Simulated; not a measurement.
# Phonon dispersion of Hf

Hf in the cubic space group Fm3̄m, a = 4.339 Å. The phonons were computed with LDA by linear response on a 4 × 4 × 4 mesh of wavevectors (a plane-wave cutoff of 789 eV and 12 × 12 × 12 k-points). The density of states is smoothed a little.

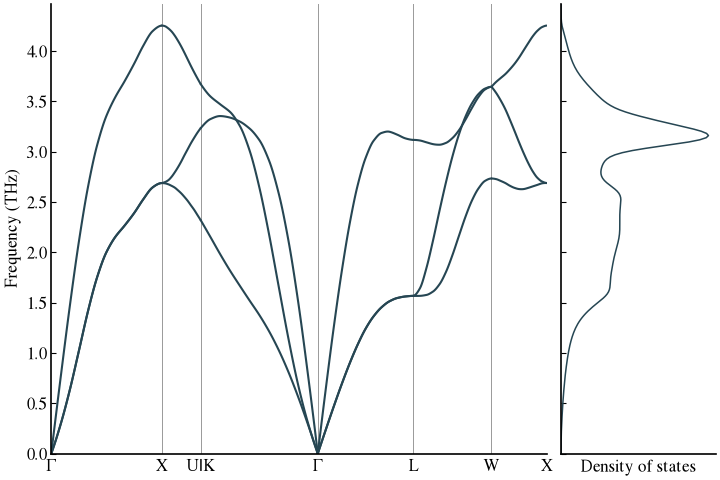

There is one atom in the primitive cell, so all three branches are acoustic. On the lines shown the spectrum ends at 4.25 THz, at X. Half of the modes lie below 2.70 THz, and the density of states is highest near 3.15 THz. Along Γ–X, for example, the two lowest branches coincide: they are the transverse acoustic pair, which reaches 2.69 THz at X. At 300 K the thermal energy kT corresponds to 6.25 THz; the harmonic heat capacity then reaches 98 % of the classical 3R per mole of atoms.

Hf normally takes another structure (P6₃/mmc).

The underlying crystal structure is not the ambient form of Hf, or its cell was measured under non-ambient conditions.

Run time: 2.1 min on 4 threads of Arm Neoverse V2, shared host (DFPT phonons and electron-phonon coupling, LDA, Hf, 1 atom, k-mesh 12×12×12, cutoff 789.1 eV, q-mesh 4×4×4).
